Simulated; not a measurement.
Single-point calculation, with input and output: WS$_{2}$

System: WS$_{2}$ (P1, 3 atoms in the cell).
Method: DFT r2SCAN, scalar-relativistic, plane waves, PAW, no spin polarisation.

The structure derives from a Materials Project entry. It belongs to a series of runs on one base structure; here: mode 4 (294.6 1/cm) frozen in, largest displacement -0.300 A. Figures and captions count atoms from 1; the log counts them from 0 in places.

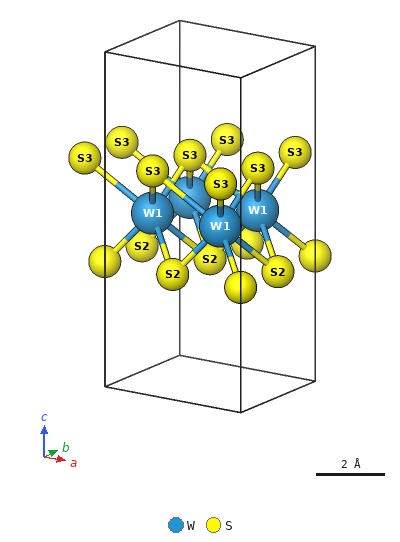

**Figure 1.** The input geometry (ball-and-stick view of the 2 × 2 repeat of the cell, with the vacuum cut short, seen slightly off an axis; bonded neighbours outside the cell are drawn too; atoms are numbered from 1 in the order of the input). An atom can appear more than once, as a periodic image. Near neighbours in the periodic cell (some may lie outside the picture): W has 6 S at 2.20 to 2.64 Å; S has 3 W at 2.20 to 2.64 Å.

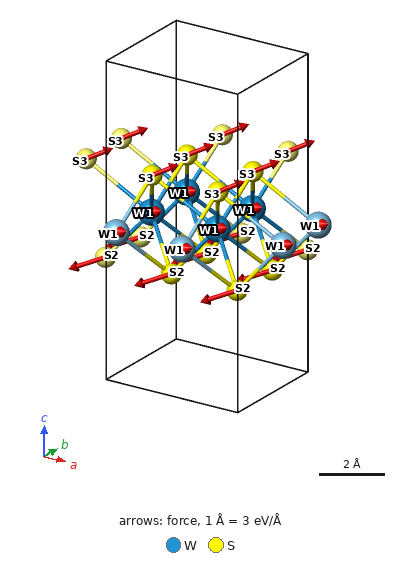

**Figure 2.** Forces on the atoms as red arrows (ball-and-stick view of the 2 × 2 repeat of the cell, with the vacuum cut short, seen slightly off an axis; neighbours outside the cell are drawn fainter; atoms are numbered from 1 in the order of the input). The largest act on S2 (3.80 eV/Å); S3 (2.71 eV/Å); W1 (1.52 eV/Å). The geometry is not a stationary point of this energy.

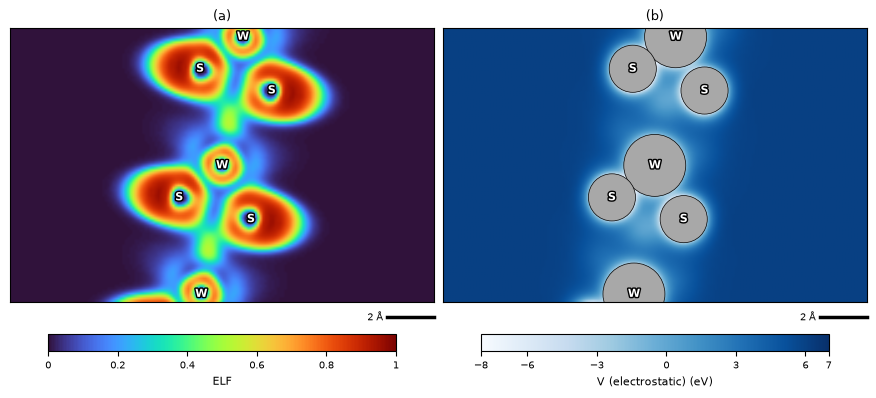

**Figure 3.** (a) ELF; (b) electrostatic potential (local pseudopotential plus Hartree) felt by an electron on the (111) plane of the conventional cell. Grey discs, where drawn, cover atomic cores. The section cuts through W and S sites. W–S (2.26 Å): the ELF is about 0.50 at the midpoint. The ELF has a maximum of about 0.55 in the space between the atoms. The strong features right at W lie inside the PAW spheres (semicore, d or f shells) and say nothing about bonding. Outside the cores the potential energy rises away from the atoms and is highest about 2.8 Å from the nearest atoms; outside the discs it spans about 13 eV, and its zero is arbitrary. Core electrons are frozen (PAW), so the fields are smoothed inside the atomic spheres.

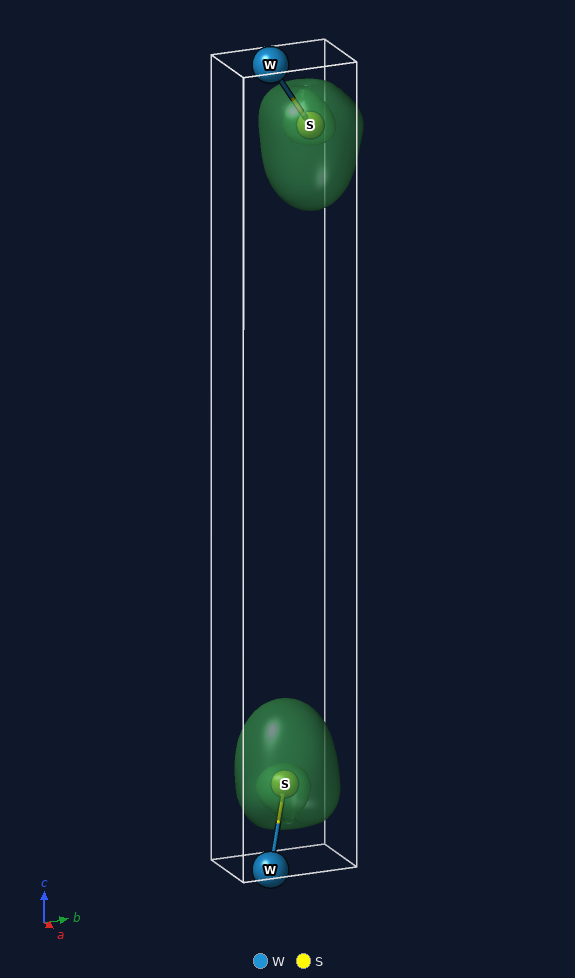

**Figure 4.** Isosurface of the electron localisation function at 0.7 (green), seen slightly off an axis. Only the valence region is drawn (cores and ρ < 0.01 e/Å³ removed). Sticks mark near contacts. The outline is the cell set on symmetry axes. Profiles from the grid: W–S (2.20 Å): the ELF is about 0.50 at the midpoint. W–S (2.26 Å): the ELF is about 0.50 at the midpoint.

These pictures come from the run below.

## Input
```yaml
crystal:
  lattice:
    - [3.1835163552, 0.0, 0.0]
    - [-1.5917581776, 2.7570060369, 0.0]
    - [0.0, 0.0, 16.95057789]
  atoms:
    - { symbol: W, position: [0.3333333333, 0.6666666667, 0.0] }
    - { symbol: S, position: [0.77177262, 0.4102762314, 0.90799949] }
    - { symbol: S, position: [0.5615607133, 0.2563904353, 0.09200051] }
basis:
  ecutwfc: 500
kpoints:
  mp_grid: { grid: [12, 12, 2] }
hamiltonian:
  xc: r2scan
scf:
  occupations: { method: gaussian, width: 0.05 }
output:
  forces: true
  stress: true
  eigenvalues: true
  write_density: true
  write_potential: true
  elf: true
  volumetric_format: npy
```

Command:
```bash
dft run input.yaml --threads 2 --pin off --max-ram 5120MiB --backend cpu --events-out ev --progress --plain --runs-dir out
```

## Log
```
Engine: dft, x86_64-unknown-linux-gnu
Pseudopotentials: kind: paw
Pseudopotential: W, paw, valence charge 14, recommended cutoff 500 eV (meta_gga), W.paw
Pseudopotential: S, paw, valence charge 6, recommended cutoff 500 eV (meta_gga), S.paw
Functional definition: r2SCAN
  parameter k0 = 0.174
  parameter k1 = 0.065
  parameter a1 = 4.9479
  exchange = r2scan_x(k0 = k0, k1 = k1, a1 = a1)
  correlation = r2scan_c
Crystal: 3 atoms, lattice volume = 148.775 Å³
Basis set: ecut = 500 eV, 3775 PW (Γ), exchange–correlation on 96×96×500 points (64 copies of the dense FFT grid, shifted against one another)
Bands: 17, of which v1, the nominal top of the filled ones, is band 13 counted from 1 (12 counted from 0)
Symmetry: 1 space group operations
Space group: P1 (ITA 1), of the structure as read, at distance tolerance 5.3e-5 Å
k-points: 148 of 288 (time reversal used)
Non-local potential: W, projectors of the file, l = 0: 3, l = 1: 2, l = 2: 2, l = 3: 1
Non-local potential: S, projectors of the file, l = 0: 2, l = 1: 2, l = 2: 2
PAW form: soft (Blöchl's): semilocal exchange-correlation on the pseudo side does not see the compensation charge
PAW frozen core: W, regenerated for the run's functional (the file was generated under x = pbe(κ = 0.804, μ = 0.2195149727645171), c = pbe(β = 0.06672455060314922))
PAW frozen core: S, regenerated for the run's functional (the file was generated under x = pbe(κ = 0.804, μ = 0.2195149727645171), c = pbe(β = 0.06672455060314922))
PAW one-centre angular grid: W, 590 points (default); XC on 160 Gauss nodes
PAW one-centre angular grid: S, 302 points (default); XC on 160 Gauss nodes
Initial density: superposition of atomic densities (neutral atoms: chi_scale 0, normalization atom), corrected by the library's trained network
Initial wavefunctions: pseudopotential atomic-orbital guess
Functional: x = r2scan, c = r2scan; τ floored in thin density (d = 2e-4 eV/Å³)
SCF iter   1: F=—  HF=-12210.627809 eV  |F-HF|=—  |Δ(HF+E_count)|=         —  Δρ=4.69e-3  dr2=2.29e-2  dr2_τ=9.47e-2  ethr=1.77e-3  ⟨swp⟩=9.7  Hψ=18947  notcnv=0
preconditioner: auto → none  [insulator: Δε(μ)=1.626 eV  Ē_g=9.072 eV  σ=0.050 eV  W_gap=1.00  n_scr=10 (ndim 8)  ℏωp=12.9 eV  f_vac=0.610  D(μ)=0.00/eV (n_scr^D=0)  ε∞_Penn≈3.0]
SCF iter   2: F=—  HF=-12210.705500 eV  |F-HF|=—  |Δ(HF+E_count)|=   7.77e-2  Δρ=3.96e-3  dr2=5.49e-2  dr2_τ=2.85e-3  ethr=8.79e-5  ⟨swp⟩=3.7  Hψ=7349  notcnv=0
SCF iter   3: F=—  HF=-12210.699683 eV  |F-HF|=—  |Δ(HF+E_count)|=   5.82e-3  Δρ=2.18e-3  dr2=7.24e-3  dr2_τ=5.95e-4  ethr=8.79e-5  ⟨swp⟩=2.8  Hψ=4305  notcnv=0
SCF iter   4: F=—  HF=-12210.702726 eV  |F-HF|=—  |Δ(HF+E_count)|=   3.04e-3  Δρ=9.83e-4  dr2=8.07e-3  dr2_τ=1.51e-4  ethr=2.78e-5  ⟨swp⟩=2.2  Hψ=4227  notcnv=0
SCF iter   5: F=—  HF=-12210.702205 eV  |F-HF|=—  |Δ(HF+E_count)|=   5.21e-4  Δρ=3.22e-4  dr2=9.28e-4  dr2_τ=2.53e-5  ethr=2.78e-5  ⟨swp⟩=2.1  Hψ=3107  notcnv=0
SCF iter   6: F=—  HF=-12210.702112 eV  |F-HF|=—  |Δ(HF+E_count)|=   9.31e-5  Δρ=1.29e-4  dr2=6.81e-5  dr2_τ=6.87e-7  ethr=3.57e-6  ⟨swp⟩=2.2  Hψ=3560  notcnv=0
SCF iter   7: F=—  HF=-12210.702113 eV  |F-HF|=—  |Δ(HF+E_count)|=   5.59e-7  Δρ=4.33e-5  dr2=2.33e-6  dr2_τ=1.08e-7  ethr=2.62e-7  ⟨swp⟩=2.6  Hψ=3999  notcnv=0
SCF iter   8: F=—  HF=-12210.702115 eV  |F-HF|=—  |Δ(HF+E_count)|=   2.57e-6  Δρ=1.42e-5  dr2=2.71e-7  dr2_τ=1.00e-8  ethr=8.95e-9  ⟨swp⟩=2.4  Hψ=4544  notcnv=0
SCF iter   9: F=-12210.702116 eV  HF=-12210.702116 eV  |F-HF|=2.15e-8  |Δ(HF+E_count)|=   3.10e-7  Δρ=3.51e-6  dr2=1.53e-8  dr2_τ=8.19e-10  ethr=3.85e-10  ⟨swp⟩=14.2  Hψ=24328  notcnv=0
SCF 1 converged in 9 iterations: F = -12210.702116 eV  dr2 = 1.53e-8
  greatest PAW one-centre occupation: 0.999 electrons in one spin orbital (limit 2), on the W atom at site 0 (counted from 0), in its partial waves of l = 0
WARN: The output density's exchange-correlation potential varies sharply where the density is thin. Do not read a vacuum level from v_tot or v_xc, or from such a field of the output density. On a cell that repeats whose density bears no net charge and no dipole along the vacuum's axis use v_es (v_loc + v_h of the components); under efield.dipole_correction with no amplitude use v_es + v_field, which holds any external_charges[].barrier, or the levels of the report's work_function block, which leave it out; under a non-zero efield.amplitude the vacuum is tilted and has no level; on a cell that repeats and bears such a dipole with no correction it is tilted too, and efield.dipole_correction with no amplitude gives each side of its ramp a level where efield: is served; in a cell that repeats whose density bears a net charge (total_charge, or a fill off its count) it is curved and has none; of a slab under crystal.periodic whose density bears no net charge use v_es, which has a level on each side, short of where the two are joined; of another it falls or rises all the way out and has none; of a slab beside external_charges read slab_vacuum_level instead, which it has where they leave it neutral. The grid or the basis barely resolves most such structure, and the values can differ between equally converged runs; as a rule a tighter scf.convergence.dr2_threshold does not remove it. Where the density itself ripples (under the LDA too) a higher basis.ecutwfc lessens it. The files hold the spikes' plane waves up to the density's cutoff. Files: v_tot_of_output_density and the like, and their columns of v_z.tsv (output.write_potential); v_xc_of_output_density and the like, and their columns of v_comp_z.tsv (output.write_potential_components). Measured: with its Gaussian average of σ = 0.25 Å subtracted twice, the exchange-correlation potential is over 0.1 eV at 874 of the grid points where the equally averaged density (valence and model cores) is under 1e-3 e/Å³, and 0.409 eV at the most among them, at an averaged density of 9.1e-9 e/Å³. The input density's (outcome.potential() and, of a run that writes arrays, v_tot and v_xc) is over 0.1 eV, so measured, at 489 points of its own thin density, 0.362 eV at the most. See output.write_potential in the manual, Limitations
SCF converged after 9 iterations
Free energy (F): -12210.702116 eV
Harris-Foulkes:  -12210.702116 eV  (|F-HF|=2.15e-8)
Internal energy: -12210.702116 eV  (E = F + TS)
E sigma→0 (E₀):  -12210.702116 eV
Fermi energy:    1.148975 eV
--- Per-component energies (eV) ---
  E_band       = -488.000356
  E_kinetic    = 668.488683
  E_local      = -12415.685441  (includes V_loc(G=0)·N_el)
  E_nonlocal   = 58.277452
  E_hartree    = 5886.337756
  E_xc         = -433.451517
  E_vxc        = -450.467250  (∫ρ·V_xc dr)
  E_paw        = -9812.476445  (= ΣΔE_a)
  E_vpaw       = -143.876003  (= ΣTr[D̂ρ^β])
  E_aug_tail   = -0.000046  (compensation charges beyond the density's cutoff)
  E_vtau       = 22.580380  (kinetic-family band-sum trace: ∫τ·v_τ [+ j·A + Jᵃ·Aᵃ] dr)
  E_ewald      = 3838.614924
  E_core_change = -0.807482  (= ΣΔE_core)
  E_smearing   = -0.000000  (= −TS)
  E_closure    = 0.000000  (closes the sum)
  Σ components = -12210.702116   (vs F -12210.702116, Δ=0.00e0)
--- Forces (eV/Å), atoms counted from 1 ---
  atom   1  W      1.47876012     0.00208333     0.37158449
  atom   2  S     -2.86496611    -2.12484811    -1.31708521
  atom   3  S      1.38620233     2.12276747     0.94544643
  max |Σ_I F_I| component: 5.43e-5 eV/Å
--- Stress (GPa, compression-positive) ---
        1.279964       0.098410       7.139438
        0.098410       1.218337       7.133467
        7.139438       7.133467       3.799653
  P = ⅓ Tr σ = 2.0993 GPa (20.993 kbar)
--- Band table (eV; the first three rows and the last of 148) ---
  k-point 0: bands = ["-75.7562", "-39.4384", "-39.2845", "-39.2593", "-15.4032", "-13.6537", "-6.5080", "-3.4189", "-3.0971", "-2.0316", "-1.7734", "-1.4289", "0.3246", "2.3524", "2.5616", "3.6571", "3.9201"]
  k-point 1: bands = ["-75.7562", "-39.4384", "-39.2844", "-39.2593", "-15.4032", "-13.6537", "-6.5080", "-3.4189", "-3.0971", "-2.0316", "-1.7734", "-1.4289", "0.3246", "2.3524", "2.5616", "3.6571", "3.9201"]
  k-point 2: bands = ["-75.7550", "-39.4342", "-39.3012", "-39.2724", "-15.2850", "-13.6124", "-6.3666", "-3.5796", "-3.1753", "-2.3071", "-1.9065", "-1.3585", "0.2508", "2.2234", "2.6635", "3.6420", "3.8450"]
  k-point 147: bands = ["-75.7374", "-39.6194", "-39.3818", "-39.3542", "-13.1946", "-12.9601", "-6.6868", "-5.2269", "-4.7625", "-3.3775", "-2.3537", "-1.0841", "-0.5919", "2.9315", "3.2743", "4.3569", "4.4856"]
```

## Key numbers

| quantity | value |
| --- | --- |
| outcome | converged |
| space group (tolerance 0.01 Å) | P1 (1) |
| electrons treated | 26 |
| free energy | −12210.7021 eV |
| Fermi energy | 1.149 eV |
| gap on the k-point mesh | 1.65 eV |
| pressure | 2.10 GPa |
| largest force (length of the vector) | 3.802 eV/Å |
| hardware | 2 threads of Intel Xeon (Sapphire Rapids), 192 GiB of memory available, shared host |
| wall time | 42 s (CPU time 82 s) |
| peak memory | 0.9 GiB |

The program warns: the exchange-correlation potential is rough where the density is thin. Spin–orbit coupling is left out, which matters for W.
